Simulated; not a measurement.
# Atoms in CdSe

CdSe in the cubic space group F4̄3m; a = 6.008 Å. Cell and atoms were relaxed with LDA.

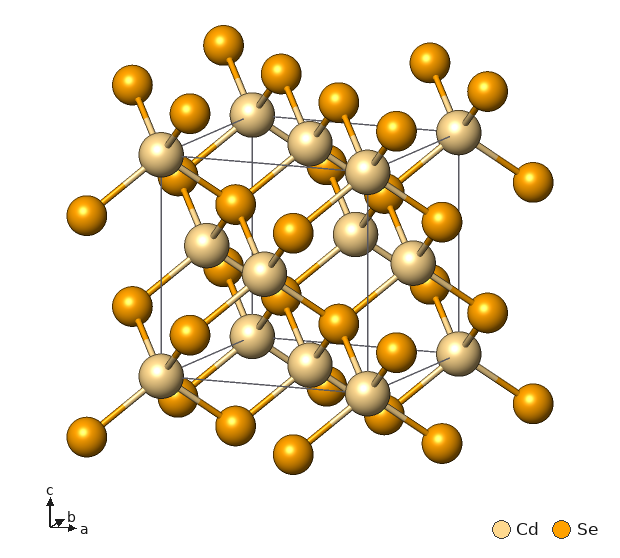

Thin lines mark the conventional cell. Atoms beyond the cell are drawn where they complete the neighbours of those inside.

**By how many Se atoms is Cd surrounded, and in which shape?** Four Se, at the corners of a regular tetrahedron, 2.60 Å away.

**And seen from Se: to which atoms is it bound?** To four Cd.

**Which formula do these two numbers give?** Each Cd has 4 bonds to Se and each Se has 4 to Cd, so there is 4/4 = 1 Se for each Cd: CdSe.

Measured cost: 4.6 s on 2 threads of Arm Neoverse V2, shared host (cell relaxation, LDA, CdSe, 2 atoms, k-mesh 10×10×10, cutoff 420 eV).
